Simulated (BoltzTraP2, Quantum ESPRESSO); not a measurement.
# Band extrema and thermoelectric coefficients of LaN, part 6 of 7

Aim: where do the bands of LaN have their extrema, how heavy are electrons and holes, and what Seebeck coefficient follows?

Quantum ESPRESSO 7.5; DFT LDA, scalar-relativistic, plane waves, GBRV ultrasoft pseudopotentials.

So far. Step 4 (Ground state): At this level the gap is 1.18 eV on the k-mesh of the self-consistent run, which can miss the band edges. Step 6 (Bands along a path): On this path the gap is indirect, 1.17 eV, with the valence top between M and Γ and the conduction bottom at Γ. The least direct gap is 1.43 eV. The relaxed cell has a = 4.359, c = 3.550 Å (conventional setting).

### 8. Locating the extrema

Input file bands.in:

```
&control
  verbosity = 'high'
   calculation = 'bands'
   prefix = 'x'
   outdir = './tmp'
   pseudo_dir = './pseudo'
/
&system
  nbnd = 26
   ibrav = 0
   nat = 4
   ntyp = 2
   ecutwfc = 45.0
   ecutrho = 270.0
   occupations = 'fixed'
/
&electrons
  diago_full_acc = .true.
  diago_thr_init = 1.0d-9
   conv_thr = 1.0d-12
   mixing_beta = 0.7
   electron_maxstep = 100
/
ATOMIC_SPECIES
 La    138.9055  La.upf
 N      14.0070  N.upf
CELL_PARAMETERS angstrom
     4.359285046    0.000000000    0.000000000
     0.000000000    4.359285046    0.000000000
     0.000000000    0.000000000    3.550002041
ATOMIC_POSITIONS crystal
 La     0.500000000   0.000000000   0.284665445
 La     0.000000000   0.500000000   0.715334555
 N      0.500000000   0.500000000   0.000000000
 N      0.000000000   0.000000000   0.000000000
K_POINTS crystal
 38
   0.344827430  0.344827430  0.000000000 1
   0.356732192  0.344827430  0.000000000 1
   0.344827430  0.356732192  0.000000000 1
   0.344827430  0.344827430  0.009694693 1
   0.353245368  0.353245368  0.000000000 1
   0.353245368  0.336409492  0.000000000 1
   0.353245368  0.344827430  0.006855183 1
   0.353245368  0.344827430 -0.006855183 1
      [... 30 more points cut here ...]
```

Run with:

```bash
OMP_NUM_THREADS=1 mpirun -n 4 pw.x -nk 4 -in bands.in > bands.out
```

What it wrote:

```text
[banner, memory and clock lines left out]
Program PWSCF v.7.5

     Atomic positions and unit cell read from directory:
     ./tmp/x.save/

     Message from routine setup:
     using ibrav=0 with symmetry is DISCOURAGED, use correct ibrav instead

     G-vector sticks info

     bravais-lattice index     =            0
     lattice parameter (alat)  =       8.2379  a.u.
     unit-cell volume          =     455.2561 (a.u.)^3
     number of atoms/cell      =            4
     number of atomic types    =            2
     number of electrons       =        32.00
[...]
k = 0.3567 0.3448 0.0000 (  2309 PWs)   bands (ev):

[...]
17.3274  17.3969

          k = 0.3448 0.3567 0.0000 (  2309 PWs)   bands (ev):

[...]
17.3274  17.3969

          k = 0.3448 0.3448 0.0119 (  2311 PWs)   bands (ev):

[...]
17.3226  17.4014

     [... levels at further points cut ...]
          k = 0.1941 0.1857 0.0084 (  2322 PWs)   bands (ev):

[...]
1.9864   2.8639  10.6435  11.6423  11.7099  11.8086  11.8513  13.3168
    15.2444  15.6283  15.9053  16.2606  16.4916  16.8596  17.1451  17.1837
    17.2573  17.5235

     XML data file, pseudopotentials, collected wavefunctions
```

It took 11 s on 4 MPI ranks of Arm Neoverse V2, shared host; peak memory 0.12 GiB; 45 s of CPU time.

### 9. Effective masses

The curvature is taken from levels at small steps around each extremum, in 13 directions and at two step lengths.

bands.in, as its differences from that of step 8:

```diff
@@ -36,11 +36,11 @@
 K_POINTS crystal
- 38
-   0.344827430  0.344827430  0.000000000 1
-   0.356732192  0.344827430  0.000000000 1
-   0.344827430  0.356732192  0.000000000 1
-   0.344827430  0.344827430  0.009694693 1
-   0.353245368  0.353245368  0.000000000 1
-   0.353245368  0.336409492  0.000000000 1
-   0.353245368  0.344827430  0.006855183 1
-   0.353245368  0.344827430 -0.006855183 1
-      [... 30 more points cut here ...]
+ 159
+   0.000000000  0.000000000  0.000000000 1
+   0.005550414  0.000000000  0.000000000 1
+   0.000000000  0.005550414  0.000000000 1
+   0.000000000  0.000000000  0.004520003 1
+   0.003924735  0.003924735  0.000000000 1
+   0.003924735 -0.003924735  0.000000000 1
+   0.003924735  0.000000000  0.003196125 1
+   0.003924735  0.000000000 -0.003196125 1
+      [... 151 more points cut here ...]
```

What it wrote:

```text
[banner, memory and clock lines left out]
Program PWSCF v.7.5

     Atomic positions and unit cell read from directory:
     ./tmp/x.save/

     Message from routine setup:
     using ibrav=0 with symmetry is DISCOURAGED, use correct ibrav instead

     G-vector sticks info

     bravais-lattice index     =            0
     lattice parameter (alat)  =       8.2379  a.u.
     unit-cell volume          =     455.2561 (a.u.)^3
     number of atoms/cell      =            4
     number of atomic types    =            2
     number of electrons       =        32.00
     number of Kohn-Sham states=           26
     kinetic-energy cutoff     =      45.0000  Ry
     charge density cutoff     =     270.0000  Ry
     Exchange-correlation= SLA  PZ   NOGX NOGC
                           (   1   1   0   0   0   0   0)

     celldm(1)=   8.237855  celldm(2)=   0.000000  celldm(3)=   0.000000
     celldm(4)=   0.000000  celldm(5)=   0.000000  celldm(6)=   0.000000

     crystal axes: (cart. coord. in units of alat)
               a(1) = (   1.000000   0.000000   0.000000 )
               a(2) = (   0.000000   1.000000   0.000000 )
               a(3) = (   0.000000   0.000000   0.814354 )

     reciprocal axes: (cart. coord. in units 2 pi/alat)
               b(1) = (  1.000000  0.000000  0.000000 )
               b(2) = (  0.000000  1.000000  0.000000 )
               b(3) = (  0.000000  0.000000  1.227967 )

     PseudoPot. # 1 for La read from file:
     ./pseudo/La.upf
     Pseudo is Ultrasoft + core correction, Zval = 11.0
     Using radial grid of  995 points,  8 beta functions with:
                l(1) =   0
                l(2) =   0
                l(3) =   1
                l(4) =   1
                l(5) =   2
                l(6) =   2
                l(7) =   3
                l(8) =   3
     Q(r) pseudized with  8 coefficients,  rinner =    1.700   1.700   1.700
                                                       1.700   1.700   1.700
                                                       1.700

     PseudoPot. # 2 for N  read from file:
     ./pseudo/N.upf
     Pseudo is Ultrasoft + core correction, Zval =  5.0
     Using radial grid of  729 points,  4 beta functions with:
                l(1) =   0
                l(2) =   0
                l(3) =   1
                l(4) =   1
     Q(r) pseudized with  8 coefficients,  rinner =    0.900   0.900   0.900

     atomic species   valence    mass     pseudopotential
     La               11.00   138.90550     La( 1.00)
     N                 5.00    14.00700     N ( 1.00)

     16 Sym. Ops., with inversion, found ( 8 have fractional translation)

   Cartesian axes

     site n.     atom                  positions (alat units)
         1        La     tau(   1) = (   0.5000000   0.0000000   0.2318185  )
         2        La     tau(   2) = (   0.0000000   0.5000000   0.5825357  )
         3        N      tau(   3) = (   0.5000000   0.5000000   0.0000000  )
         4        N      tau(   4) = (   0.0000000   0.0000000   0.0000000  )

   Crystallographic axes

     site n.     atom                  positions (cryst. coord.)
         1        La     tau(   1) = (  0.5000000  0.0000000  0.2846654  )
         2        La     tau(   2) = (  0.0000000  0.5000000  0.7153346  )
         3        N      tau(   3) = (  0.5000000  0.5000000  0.0000000  )
         4        N      tau(   4) = (  0.0000000  0.0000000  0.0000000  )

     number of k points=   159
                       cart. coord. in units 2pi/alat
        k(    1) = (   0.0000000   0.0000000   0.0000000), wk =   0.0125786
        k(    2) = (   0.0055504   0.0000000   0.0000000), wk =   0.0125786
        k(    3) = (   0.0000000   0.0055504   0.0000000), wk =   0.0125786
        k(    4) = (   0.0000000   0.0000000   0.0055504), wk =   0.0125786
        k(    5) = (   0.0039247   0.0039247   0.0000000), wk =   0.0125786
        k(    6) = (   0.0039247  -0.0039247   0.0000000), wk =   0.0125786
        [...]

                       cryst. coord.
        k(    1) = (   0.0000000   0.0000000   0.0000000), wk =   0.0125786
        k(    2) = (   0.0055504   0.0000000   0.0000000), wk =   0.0125786
        k(    3) = (   0.0000000   0.0055504   0.0000000), wk =   0.0125786
        k(    4) = (   0.0000000   0.0000000   0.0045200), wk =   0.0125786
        k(    5) = (   0.0039247   0.0039247   0.0000000), wk =   0.0125786
        k(    6) = (   0.0039247  -0.0039247   0.0000000), wk =   0.0125786
        [...]

     Dense  grid:    34155 G-vectors     FFT dimensions: (  48,  48,  36)

     Smooth grid:    18601 G-vectors     FFT dimensions: (  36,  36,  30)

     Dynamical RAM for                 wfc:       0.92 MB

     Dynamical RAM for     wfc (w. buffer):       0.92 MB

     Dynamical RAM for           str. fact:       1.04 MB

     Dynamical RAM for           local pot:       0.00 MB

     Dynamical RAM for          nlocal pot:       2.83 MB

     Dynamical RAM for                qrad:       6.33 MB

     Dynamical RAM for          rho,v,vnew:       3.46 MB

     Dynamical RAM for           G-vectors:       2.10 MB

     Dynamical RAM for          h,s,v(r/c):       0.12 MB

     Dynamical RAM for          <psi|beta>:       0.03 MB

     Dynamical RAM for                 psi:       1.84 MB

     Dynamical RAM for                hpsi:       1.84 MB

     Dynamical RAM for                spsi:       1.84 MB

     Dynamical RAM for      wfcinit/wfcrot:       1.86 MB

     Dynamical RAM for           addusdens:      72.96 MB

     Check: negative core charge=   -0.000002

     The potential is recalculated from file :
     ./tmp/x.save/charge-density

     negative rho (up, down):  1.027E-01 0.000E+00
     Starting wfcs are   48 randomized atomic wfcs

     Band Structure Calculation
     Davidson diagonalization with overlap

     Computing kpt #:     1  of    40 on this pool

     Computing kpt #:     2  of    40 on this pool

     Computing kpt #:     3  of    40 on this pool

     Computing kpt #:     4  of    40 on this pool

     Computing kpt #:     5  of    40 on this pool

     Computing kpt #:     6  of    40 on this pool

     Computing kpt #:     7  of    40 on this pool

     Computing kpt #:     8  of    40 on this pool

     Computing kpt #:     9  of    40 on this pool

     Computing kpt #:    10  of    40 on this pool

     Computing kpt #:    11  of    40 on this pool

     Computing kpt #:    12  of    40 on this pool

     Computing kpt #:    13  of    40 on this pool

     Computing kpt #:    14  of    40 on this pool

     Computing kpt #:    15  of    40 on this pool

     Computing kpt #:    16  of    40 on this pool

[...]
Computing kpt #:    33  of    40 on this pool

     Computing kpt #:    34  of    40 on this pool

     Computing kpt #:    35  of    40 on this pool

     Computing kpt #:    36  of    40 on this pool

     Computing kpt #:    37  of    40 on this pool

     Computing kpt #:    38  of    40 on this pool

     Computing kpt #:    39  of    40 on this pool

     Computing kpt #:    40  of    40 on this pool

     ethr =  1.00E-09,  avg # of iterations = 52.0

     End of band structure calculation

          k = 0.0000 0.0000 0.0000 (  2303 PWs)   bands (ev):

   -18.1688 -17.5877  -2.5529  -2.5529  -2.0334  -0.9432  -0.9432  -0.7334
     1.0012   1.9224  10.1705  12.0534  12.0534  12.1285  13.0498  13.0498
    14.4836  15.5998  15.8353  16.3885  16.8034  16.8034  16.9837  17.1036
    17.1077  17.1077

          k = 0.0056 0.0000 0.0000 (  2303 PWs)   bands (ev):

   -18.1688 -17.5878  -2.5531  -2.5528  -2.0334  -0.9438  -0.9434  -0.7334
     1.0018   1.9231  10.1707  12.0532  12.0534  12.1281  13.0494  13.0495
    14.4842  15.6002  15.8355  16.3879  16.8035  16.8039  16.9802  17.1037
    17.1076  17.1109

          k = 0.0000 0.0056 0.0000 (  2303 PWs)   bands (ev):

   -18.1688 -17.5878  -2.5531  -2.5528  -2.0334  -0.9438  -0.9434  -0.7334
     1.0018   1.9231  10.1707  12.0532  12.0534  12.1281  13.0494  13.0495
    14.4842  15.6002  15.8355  16.3879  16.8035  16.8039  16.9802  17.1037
    17.1076  17.1109

          k = 0.0000 0.0000 0.0056 (  2303 PWs)   bands (ev):

   -18.1687 -17.5877  -2.5528  -2.5528  -2.0337  -0.9433  -0.9433  -0.7338
     1.0013   1.9227  10.1708  12.0529  12.0529  12.1277  13.0497  13.0497
    14.4837  15.6003  15.8359  16.3871  16.8036  16.8036  16.9854  17.1036
    17.1078  17.1078

     [... levels at further points cut ...]
          k = 0.2253 0.1612-0.0320 (  2323 PWs)   bands (ev):

   -18.0615 -17.6747  -3.1515  -2.4769  -2.0448  -1.5362  -0.9252  -0.8849
     2.0365   2.9003  10.6701  11.5169  11.6906  11.8315  11.9160  13.2764
    15.2705  15.6356  15.8836  16.2949  16.4918  16.8889  17.1463  17.1551
    17.2714  17.5400

     XML data file, pseudopotentials, collected wavefunctions
```

The job ended after 44 s (4 MPI ranks; peak memory 0.12 GiB).

Numbers from this step:

```yaml
gap: 1.165 eV
least_direct_gap_at_the_extrema: 1.434 eV
```

Principal masses from central differences at 0.008 and 0.03 1/Å; none where several bands meet, where no mass tensor could be fitted or where the gap at the point is too small for a parabola; 0.04 and 0.08 1/Å away from Γ, where the plane-wave count jumps with k. Band extrema:

| band | point | k1 | k2 | k3 | valleys in the zone | degeneracy | E - E_VBM (eV) | direct gap there (eV) | m1 (m_e) | m2 (m_e) | m3 (m_e) | DOS mass of one valley (m_e) | conductivity mass (m_e) | non-parabolicity (1/eV) |
| --- | --- | --- | --- | --- | --- | --- | --- | --- | --- | --- | --- | --- | --- | --- |
| conduction | Γ | 0 | 0 | 0 | 1 | 1 | 1.165 | 1.434 | 0.394 | 0.394 | 1.65 | 0.635 | 0.528 | - |
| conduction | Γ-M 0.69 | 0.3453 | 0.3453 | 0 | 4 | 1 | 1.716 | 2.053 | 0.489 | 0.527 | 1.22 | 0.679 | 0.63 | - |
| valence | Γ-M 0.39 | 0.1932 | 0.1932 | 0 | 4 | 1 | 0 | 1.927 | 0.466 | 0.984 | 1.09 | 0.794 | 0.736 | - |

Cartesian directions of the cell. Directional masses, by row:

| band | point | branch from the edge | offset from the edge (eV) | m along 100 (m_e) | m along 010 (m_e) | m along 001 (m_e) | m along 110 (m_e) | m along 101 (m_e) | m along 011 (m_e) | m along 111 (m_e) |
| --- | --- | --- | --- | --- | --- | --- | --- | --- | --- | --- |
| conduction | Γ | 1 | 0 | 0.394 | 0.394 | 1.64 | 0.394 | 0.637 | 0.637 | 0.527 |
| conduction | Γ-M 0.69 | 1 | 0 | 0.697 | 0.697 | 0.527 | 1.22 | 0.6 | 0.6 | 0.847 |
| valence | Γ-M 0.39 | 1 | 0 | 0.63 | 0.63 | 1.09 | 0.988 | 0.801 | 0.801 | 1.02 |

Band alignment, in eV, zero at the valence-band maximum:

|  | energy (eV) |
| --- | --- |
| conduction Γ | 1.17 |
| conduction Γ-M 0.69 | 1.72 |
| valence Γ-M 0.39 | 0.00 |

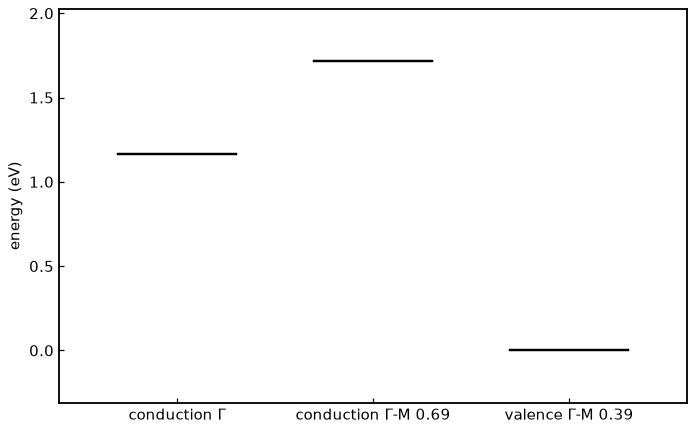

Band alignment.

The refined gap is 1.165 eV, 11 meV under the value on the ground-state mesh, which misses an extremum. Spin–orbit coupling is left out, and with these heavy atoms it can move the edges and change the masses.

(Part 6 of 7 ends here.)

[Launcher and loader lines and one remark on files are left out of these logs.]

[Logs are printed without paths, hosts, clocks, repeated set-up lines and the standing remarks that a program may print on its own settings, such as how far it seeks lower states.]

[Hosts, paths, dates, database ids (printed as entryN), source tags and the programs' standing remarks are cut or masked in the printed files.]
